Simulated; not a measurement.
MnAuO2: single-point calculation

System: MnAuO2 (4 atoms in the cell).
Method: DFT LDA+U, spin-orbit coupling, plane waves, PAW, Ueff = 3.9 eV on Mn d.

The structure derives from a Materials Project entry. It belongs to a series of runs on one base structure; here: spin-orbit coupling, moments along [0, 1, 0]. Figures and captions count atoms from 1; the log counts them from 0 in places.

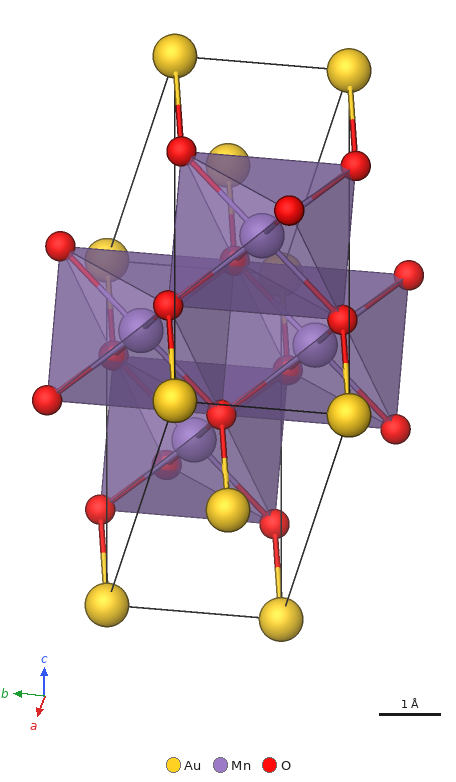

Fig. 1: The structure as given in the input (polyhedral view of the cell 2 times as large as that of the calculation, set on its symmetry axes, seen at an oblique angle; polyhedra are completed across the faces of the cell). An atom can appear more than once, as a periodic image.

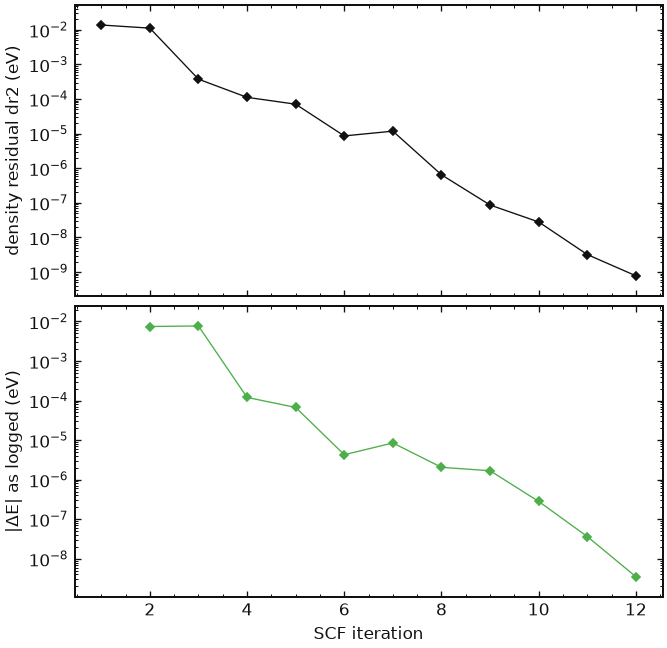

Fig. 2: Convergence of the self-consistent field: density residual dr2 and size of the energy change against the SCF iteration. The residual falls almost steadily, with no more than small rises.

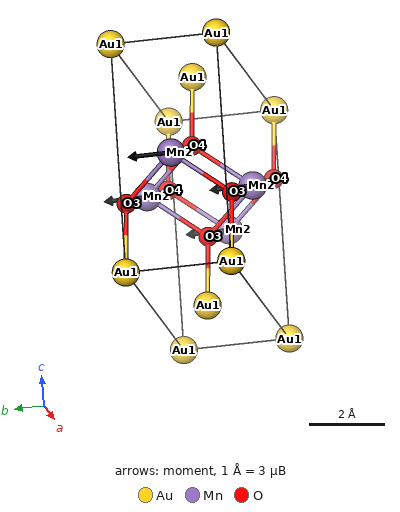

Fig. 3: Magnetic moments of the sites as black arrows (ball-and-stick view of the cell 2 times as large as that of the calculation, set on its symmetry axes, seen at an oblique angle; atoms are numbered from 1 in the order of the input); small moments hardly show. Site moments: Mn2 (3.68 μB); O3, O4 (0.39 μB). They are counted near the atoms and needn't add up to the moment of the cell.

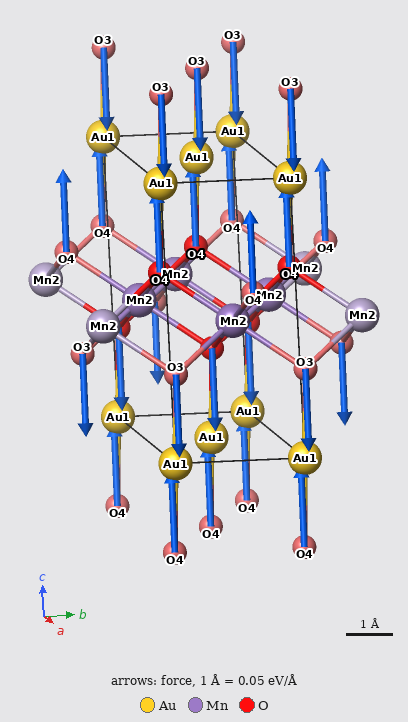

Fig. 4: Forces on the atoms as blue arrows (ball-and-stick view of the cell 2 times as large as that of the calculation, set on its symmetry axes, seen slightly off an axis; neighbours outside the cell are drawn fainter; atoms are numbered from 1 in the order of the input). The largest act on O3, O4 (0.09 eV/Å). The geometry is not a stationary point of this energy.

The input that produced these results follows, with the program's output.

## The input
```yaml
crystal:
  lattice:
    - [2.8293271304, -1.4721552483, -0.0093130367]
    - [2.8293271304, 1.4721552483, -0.0093130367]
    - [-1.4557264882, 0.0, 6.047922123]
  atoms:
    - { symbol: Au, position: [0.0, 0.0, 0.0] }
    - { symbol: Mn, position: [0.5, 0.5, 0.5], spin: 3.79, spin_axis: [0.0, 1.0, 0.0] }
    - { symbol: O, position: [0.0977015388, 0.0977015388, 0.3345599417] }
    - { symbol: O, position: [0.9022984612, 0.9022984612, 0.6654400583] }
basis:
  ecutwfc: 420
  ecutrho_ratio: 4
kpoints:
  mp_grid: { grid: [12, 12, 6] }
hamiltonian:
  xc: lda
  hubbard: { sites: [{ species: Mn, l: d, u_eff: 3.9 }] }
scf:
  occupations: { method: gaussian, width: 0.05 }
  lower_state_search: "off"
  convergence: { dr2_threshold: 1.0e-09 }
output:
  forces: true
  stress: true
  eigenvalues: true
  populations: true
  hubbard: { sites: [{ species: Mn, l: d }] }
magnetization:
  noncollinear: true
  spin_orbit: true
checkpoint:
  read: start.run
  write: ck
  compress: false
  write_wavefunctions: false
  write_every: 100000
```

Launch command:
```bash
dft run input.yaml --threads 4 --pin off --max-ram 9216MiB --backend cpu --events-out ev --progress --plain --runs-dir out
```

## Output
```
Warning: output.stress: scf.convergence.dr2_threshold = 1e-9 eV is looser than the 4e-10 eV advised for a printed stress (1e-10 eV for each atom of the cell: 4). What an SCF threshold leaves in a stress goes as its square root, and in the free energy as the threshold itself, and one threshold admits the most on a small cell: of the crystals measured, under no hybrid functional and no lock of the moments, on runs that ended without the residual-converged pass, on stresses that held no estimate of that error, the worst erred by over 100 MPa in a component at 1e-7 eV an atom and by under 5 at 1e-10. Set scf.convergence.dr2_threshold to 4e-10 eV or tighter. The threshold is an SCF's pass mark: one that does not reach it within its budget of iterations ends unconverged, or closes short of it on a stop that the run arms, and scf.convergence.dr2_threshold's page says what that costs each kind of run
Warning: checkpoint.read: spin treatment differs: saved collinear, current noncollinear; the saved charge density seeds this run and the saved magnetisation is carried along the axis that this deck's starting moments share; the saved density holds an absolute magnetisation of 4.3e0 μB; saved orbitals are not carried; the saved PAW projector densities are carried along that axis; the saved DFT+U occupations are carried along that axis
Au: projections on atomic orbitals take those of the free atom [Kr 4d10 4f14] 5s2 5p6 5d10 6s1, of charge +0.00 (hamiltonian.pseudopotentials.projection_atoms); the dataset's partial waves leave at most 4.6e-6 of an orbital's norm unspanned inside its sphere
Mn: projections on atomic orbitals take those of the free atom [Ne] 3s2 3p6 3d5 4s2, of charge +0.00 (hamiltonian.pseudopotentials.projection_atoms); the dataset's partial waves leave at most 9.1e-10 of an orbital's norm unspanned inside its sphere
O: projections on atomic orbitals take those of the free atom [He] 2s2 2p4, of charge +0.00 (hamiltonian.pseudopotentials.projection_atoms); the dataset's partial waves leave at most 1.5e-11 of an orbital's norm unspanned inside its sphere
Engine: dft, x86_64-unknown-linux-gnu
Pseudopotentials: kind: paw_fr
Pseudopotential: Au, paw_fr, valence charge 19, recommended cutoff 420 eV (normal), Au.paw#standard-fr
Pseudopotential: Mn, paw_fr, valence charge 15, recommended cutoff 420 eV (normal), Mn.paw#standard-fr
Pseudopotential: O, paw_fr, valence charge 6, recommended cutoff 420 eV (normal), O.paw#standard-fr
Functional definition: SPW92
  exchange = slater_x
  correlation = pw_c
Crystal: 4 atoms, lattice volume = 50.342 Å³
Basis set: ecut = 420 eV, 997 PW (Γ)
Bands: 56, of which v1, the nominal top of the filled ones, is band 46 counted from 1 (45 counted from 0)
Symmetry: 4 space group operations
Magnetic group: BNS 12.58 (UNI 65), of the structure as read, at distance tolerance 3.7e-5 Å
k-points: 242 of 864
Projection manifold: j_resolved (fully-relativistic pseudo-atomic orbitals)
Non-local potential: Au, projectors of the file, l = 0: 3, l = 1: 4, l = 2: 4, l = 3: 2
Non-local potential: Mn, projectors of the file, l = 0: 3, l = 1: 4, l = 2: 6, l = 3: 2
Non-local potential: O, projectors of the file, l = 0: 2, l = 1: 4, l = 2: 2
PAW form: soft (Blöchl's): semilocal exchange-correlation on the pseudo side does not see the compensation charge
PAW frozen core: Au, regenerated for the run's functional, and the local potential with it (the file was generated under x = pbe(κ = 0.804, μ = 0.2195149727645171), c = pbe(β = 0.06672455060314922))
PAW frozen core: Mn, regenerated for the run's functional, and the local potential with it (the file was generated under x = pbe(κ = 0.804, μ = 0.2195149727645171), c = pbe(β = 0.06672455060314922))
PAW frozen core: O, regenerated for the run's functional, and the local potential with it (the file was generated under x = pbe(κ = 0.804, μ = 0.2195149727645171), c = pbe(β = 0.06672455060314922))
PAW one-centre angular grid: Au, 590 points (default); XC on 64 Gauss nodes
PAW one-centre angular grid: Mn, 590 points (default); XC on 64 Gauss nodes
PAW one-centre angular grid: O, 110 points (default); XC on 64 Gauss nodes
Initial density: read from a saved state, or passed on in memory by an earlier SCF of this step, an earlier step, the calling program or the single point that the run made first
Starting moments: Σ|m| = 3.79 μB on 1 of 4 sites; this step starts from the density that it was given
Initial wavefunctions: pseudopotential atomic-orbital guess
Functional: x = slater, c = lda
iter 1 solved again at ethr=3.10e-5 eV; its pass at ethr=3.10e-3 eV (dr2=1.43e-2 eV) is discarded
SCF iter   1: F=—  HF=-17850.013635 eV  |F-HF|=—  |Δ(HF+E_count)|=         —  Δρ=5.10e-3  dr2=1.38e-2  dr2_m=5.55e-4  ethr=3.10e-5  |M|=4.01e0 ∫|m|=4.29e0 μB  |m|>n=0.0e0 m-floor=0.0e0 τ_xc=9.4e-48  β_m=0.30  ⟨swp⟩=2.4  Hψ=87481  notcnv=0
preconditioner: auto → Kerker (q_TF=auto, 2.688 Å⁻¹)  [metal: Δε(μ)=0.004 eV  Ē_g=9.700 eV  σ=0.050 eV  W_gap=0.04  n_scr=16 (ndim 8)  ℏωp=28.7 eV  f_vac=0.012  D(μ)=0.75/eV (n_scr^D=2)]
spin=Noncollinear: Kerker preconditioning applied to the charge; magnetization (m_x, m_y, m_z) channels mix plain (no charge-response kernel on spin).
SCF iter   2: F=—  HF=-17850.006178 eV  |F-HF|=—  |Δ(HF+E_count)|=   7.46e-3  Δρ=4.12e-3  dr2=1.12e-2  dr2_m=2.43e-4  ethr=3.00e-5  |M|=4.01e0 ∫|m|=4.29e0 μB  |m|>n=0.0e0 m-floor=0.0e0 τ_xc=3.4e-20  β_m=0.65  ⟨swp⟩=1.5  Hψ=13692  notcnv=0
SCF iter   3: F=—  HF=-17849.998464 eV  |F-HF|=—  |Δ(HF+E_count)|=   7.71e-3  Δρ=1.20e-3  dr2=3.75e-4  dr2_m=6.80e-5  ethr=2.44e-5  |M|=4.01e0 ∫|m|=4.28e0 μB  |m|>n=0.0e0 m-floor=0.0e0 τ_xc=1.5e-19  β_m=0.64  ⟨swp⟩=2.0  Hψ=26896  notcnv=0
SCF iter   4: F=—  HF=-17849.998584 eV  |F-HF|=—  |Δ(HF+E_count)|=   1.20e-4  Δρ=5.24e-4  dr2=1.12e-4  dr2_m=1.63e-5  ethr=8.16e-7  |M|=4.01e0 ∫|m|=4.28e0 μB  |m|>n=0.0e0 m-floor=0.0e0 τ_xc=1.8e-19  β_m=0.82  ⟨swp⟩=2.0  Hψ=24444  notcnv=0
SCF iter   5: F=—  HF=-17849.998651 eV  |F-HF|=—  |Δ(HF+E_count)|=   6.71e-5  Δρ=4.04e-4  dr2=7.09e-5  dr2_m=1.80e-6  ethr=2.43e-7  |M|=4.01e0 ∫|m|=4.28e0 μB  |m|>n=0.0e0 m-floor=0.0e0 τ_xc=2.3e-19  β_m=0.76  ⟨swp⟩=2.0  Hψ=24624  notcnv=0
SCF iter   6: F=—  HF=-17849.998647 eV  |F-HF|=—  |Δ(HF+E_count)|=   4.27e-6  Δρ=1.36e-4  dr2=8.60e-6  dr2_m=2.32e-6  ethr=1.54e-7  |M|=4.01e0 ∫|m|=4.28e0 μB  |m|>n=0.0e0 m-floor=0.0e0 τ_xc=2.6e-19  β_m=0.82  ⟨swp⟩=2.1  Hψ=19894  notcnv=0
SCF iter   7: F=—  HF=-17849.998656 eV  |F-HF|=—  |Δ(HF+E_count)|=   8.47e-6  Δρ=1.40e-4  dr2=1.18e-5  dr2_m=8.48e-7  ethr=1.87e-8  |M|=4.01e0 ∫|m|=4.28e0 μB  |m|>n=0.0e0 m-floor=0.0e0 τ_xc=2.9e-19  β_m=0.91  ⟨swp⟩=2.0  Hψ=24183  notcnv=0
SCF iter   8: F=—  HF=-17849.998658 eV  |F-HF|=—  |Δ(HF+E_count)|=   2.05e-6  Δρ=3.42e-5  dr2=6.47e-7  dr2_m=1.74e-7  ethr=1.87e-8  |M|=4.01e0 ∫|m|=4.28e0 μB  |m|>n=0.0e0 m-floor=0.0e0 τ_xc=3.2e-19  β_m=0.94  ⟨swp⟩=1.1  Hψ=13638  notcnv=0
SCF iter   9: F=—  HF=-17849.998659 eV  |F-HF|=—  |Δ(HF+E_count)|=   1.68e-6  Δρ=1.44e-5  dr2=8.64e-8  dr2_m=3.87e-8  ethr=1.41e-9  |M|=4.01e0 ∫|m|=4.28e0 μB  |m|>n=0.0e0 m-floor=0.0e0 τ_xc=3.3e-19  β_m=0.97  ⟨swp⟩=2.0  Hψ=24562  notcnv=0
SCF iter  10: F=—  HF=-17849.998660 eV  |F-HF|=—  |Δ(HF+E_count)|=   2.81e-7  Δρ=6.35e-6  dr2=2.80e-8  dr2_m=4.89e-9  ethr=1.88e-10  |M|=4.01e0 ∫|m|=4.28e0 μB  |m|>n=0.0e0 m-floor=0.0e0 τ_xc=3.4e-19  β_m=0.99  ⟨swp⟩=2.0  Hψ=24205  notcnv=0
SCF iter  11: F=—  HF=-17849.998660 eV  |F-HF|=—  |Δ(HF+E_count)|=   3.64e-8  Δρ=2.60e-6  dr2=3.20e-9  dr2_m=5.14e-10  ethr=6.08e-11  |M|=4.01e0 ∫|m|=4.28e0 μB  |m|>n=0.0e0 m-floor=0.0e0 τ_xc=3.5e-19  β_m=0.99  ⟨swp⟩=2.1  Hψ=21116  notcnv=0
SCF iter  12: F=-17849.998660 eV  HF=-17849.998660 eV  |F-HF|=5.31e-10  |Δ(HF+E_count)|=   3.50e-9  Δρ=9.17e-7  dr2=7.78e-10  dr2_m=2.58e-11  ethr=2.17e-12  |M|=4.01e0 ∫|m|=4.28e0 μB  |m|>n=0.0e0 m-floor=0.0e0 τ_xc=3.7e-19  ⟨swp⟩=4.2  Hψ=47786  notcnv=0
SCF 1 converged in 12 iterations: F = -17849.998660 eV  dr2 = 7.78e-10
  greatest PAW one-centre occupation: 1.002 electrons in one spin orbital (limit 2), on the Au atom at site 0 (counted from 0), in its partial waves of l = 0
SCF converged after 12 iterations
Magnetization: |M| = 4.0073 μB,  M = (-0.0000, +4.0073, +0.0000) μB
Absolute magnetization: 4.2889 μB (∫|m|, with the PAW one-centre terms)
  site 0: m = (-0.0000, -0.0369, +0.0000) μB, |m| = 0.0369 μB  (R = 0.83 Å)
  site 1: m = (-0.0000, +3.4499, +0.0000) μB, |m| = 3.4499 μB  (R = 0.80 Å)
  site 2: m = (-0.0000, -0.0160, -0.0000) μB, |m| = 0.0160 μB  (R = 0.80 Å)
  site 3: m = (+0.0000, -0.0160, +0.0000) μB, |m| = 0.0160 μB  (R = 0.80 Å)
Free energy (F): -17849.998660 eV
Harris-Foulkes:  -17849.998660 eV  (|F-HF|=5.31e-10)
Internal energy: -17849.997883 eV  (E = F + TS)
E sigma→0 (E₀):  -17849.998271 eV
Entropy (-TS):   -0.000777 eV (-0.194 meV/atom)
Fermi energy:    12.824487 eV
--- Per-component energies (eV) ---
  E_band       = -609.092584
  E_kinetic    = 1248.694419
  E_local      = -4842.189483  (includes V_loc(G=0)·N_el)
  E_nonlocal   = 418.759075
  E_hartree    = 1953.705209
  E_xc         = -481.141766
  E_vxc        = -602.263210  (∫ρ·V_xc dr)
  E_hubbard    = 1.461337  (on-site DFT+U / exact-exchange correction)
  E_vhub       = -7.019248  (the Hubbard potential's part of the band-sum identity)
  E_paw        = -10987.092934  (= ΣΔE_a)
  E_vpaw       = -732.491434  (= ΣTr[D̂ρ^β])
  E_aug_tail   = 0.006463  (compensation charges beyond the density's cutoff)
  E_ewald      = -5163.311348
  E_core_change = 1.111144  (= ΣΔE_core)
  E_smearing   = -0.000777  (= −TS)
  E_closure    = -0.000000  (closes the sum)
  Σ components = -17849.998660   (vs F -17849.998660, Δ=0.00e0)
--- Hubbard shell moments (per corrected site; Tr N, ν in electrons; μ in μ_B) ---
  shell 0: Tr N=5.0984  μ_S=(+0.0000, +3.9808, +0.0000)  μ_L=(-0.0000, -0.0073, +0.0000)  μ=(-0.0000, +3.9735, +0.0000)  ν=0.0332 along (-0.000, +1.000, +0.000)
--- Forces (eV/Å), atoms counted from 1 ---
  atom   1  Au     0.00000000     0.00000000    -0.00000000
  atom   2  Mn     0.00000000     0.00000000     0.00000000
  atom   3  O      0.01684779    -0.00000000    -0.09085482
  atom   4  O     -0.01684779     0.00000000     0.09085482
  max |Σ_I F_I| component: 1.39e-17 eV/Å
--- Stress (GPa, compression-positive) ---
       -4.772754       0.000000      -0.231291
        0.000000      -4.668412       0.000000
       -0.231291       0.000000      -5.183596
  P = ⅓ Tr σ = -4.8749 GPa (-48.749 kbar)
--- Band table (eV; the first three rows and the last of 242) ---
  k-point 0: bands = ["-92.3276", "-92.3030", "-68.7984", "-64.5852", "-56.1035", "-56.0959", "-39.5446", "-39.5261", "-39.1722", "-39.1622", "-38.3638", "-38.0117", "-37.3854", "-34.1293", "-33.8925", "-33.1061", "-7.2250", "-7.0895", "-5.6030", "-5.5618", "3.5468", "4.3721", "5.3627", "6.0206", "6.5425", "6.6051", "7.3559", "7.5412", "7.7085", "7.9009", "8.2687", "8.3309", "8.7010", "8.7075", "8.7311", "9.4480", "9.6958", "9.6979", "9.7705", "9.8669", "9.9075", "9.9392", "9.9649", "10.5462", "10.6418", "12.6675", "13.9248", "14.1902", "14.5482", "15.1211", "15.1537", "15.6160", "16.7463", "16.9561", "17.4579", "17.7543"]
  k-point 1: bands = ["-92.3277", "-92.3029", "-68.7984", "-64.5852", "-56.1035", "-56.0959", "-39.5445", "-39.5261", "-39.1722", "-39.1622", "-38.3638", "-38.0117", "-37.3855", "-34.1293", "-33.8925", "-33.1061", "-7.1750", "-7.0384", "-5.6841", "-5.6418", "3.7595", "4.6145", "5.3850", "6.0528", "6.5582", "6.6048", "7.4178", "7.6078", "7.6222", "7.9065", "7.9101", "8.2667", "8.2768", "8.3444", "9.0578", "9.1834", "9.2768", "9.4198", "9.5461", "9.9338", "9.9457", "10.2993", "10.4142", "10.8417", "10.9844", "12.5671", "14.0688", "14.2803", "14.7354", "15.1520", "15.1566", "15.4933", "16.6951", "16.9050", "17.4498", "17.8303"]
  k-point 2: bands = ["-92.3278", "-92.3028", "-68.7984", "-64.5852", "-56.1035", "-56.0959", "-39.5445", "-39.5261", "-39.1722", "-39.1622", "-38.3639", "-38.0117", "-37.3855", "-34.1293", "-33.8925", "-33.1061", "-7.0569", "-6.9162", "-5.8628", "-5.8203", "4.3068", "5.2853", "5.4372", "6.1240", "6.5891", "6.6012", "6.7981", "7.3237", "7.5917", "7.7923", "7.8380", "7.9238", "8.1661", "8.2457", "8.6531", "8.7225", "9.0632", "9.1193", "9.5227", "9.9390", "9.9521", "10.8581", "10.9277", "11.2849", "11.4334", "12.2826", "13.8839", "14.7584", "15.1469", "15.2632", "15.3121", "15.4942", "16.5555", "16.7988", "17.0575", "17.6938"]
  k-point 241: bands = ["-92.3263", "-92.3013", "-68.7954", "-64.5801", "-56.1105", "-56.1030", "-39.5541", "-39.5345", "-39.2153", "-39.2036", "-38.3797", "-38.0201", "-37.4088", "-34.1470", "-33.9033", "-33.1389", "-6.2573", "-6.0615", "-6.0072", "-5.9460", "4.4974", "5.1491", "5.3197", "5.9949", "6.4206", "6.4988", "6.6147", "6.6673", "7.3069", "7.3239", "8.0013", "8.1429", "8.1639", "8.2661", "8.3330", "8.3725", "9.1756", "9.9212", "9.9853", "10.6470", "10.6503", "11.1958", "11.2111", "11.2283", "12.4649", "12.4691", "13.6797", "14.1744", "14.6293", "15.2214", "15.7097", "15.8355", "16.4172", "16.6898", "17.3045", "17.3944"]
Occupation matrices written to [file]
--- Löwdin populations: 4 sites ---
  site symbol       q [e]
     0     Au     18.4685
     1     Mn     13.6219
     2      O      6.8408
     3      O      6.8408
  spilling = 0.004958 (of n_electrons = 46.000000)
--- Occupation matrices: 1 shell (run DFT+U table (all-electron-ortho-atomic); ε = 8.77e-4) ---
  Mn1 d_3D: site group C2h (2/m)
  Mn1 d_3D spinor Tr n = 5.0984  λ = 0.047 0.062 0.073 0.136 0.239 0.575 0.978 0.995 0.995 0.997  [z2 0.90 E1/2g(1.00) | xy 0.65 E1/2g(1.00) | xz 0.48 E1/2g(1.00) | x2-y2 0.54 E1/2g(1.00) | yz 0.65 E1/2g(1.00) | yz 0.65 E1/2g(1.00) | xz 0.57 E1/2g(1.00) | 2× z2 0.37 E1/2g(1.00) | x2-y2 0.49 E1/2g(1.00)]
  Tr n, λ and their labels are of the run-group-symmetrised matrices; stabiliser: 4 of 8 elements of G0×{1,Θ} (closed), max defect 2.6e-15 at τ = 1.9e-4
```

## Key numbers

```csv
quantity,value
outcome,converged
space group (tolerance 0.01 Å),C2/m (12)
electrons treated,46
free energy,−17849.9987 eV
Fermi energy,12.824 eV
gap on the k-point mesh,none (metallic)
net moment of the cell,4.01 μB
integrated absolute moment,4.29 μB
pressure,−4.87 GPa
largest force (length of the vector),0.092 eV/Å
hardware,"4 threads of Intel Xeon @ 2.50GHz (Skylake/Cascade Lake), 16 GiB of memory available, shared host"
wall time,88 s (CPU time 5.6 min)
peak memory,2.1 GiB
```

The program warns: the SCF threshold is looser than advised for the printed stress.
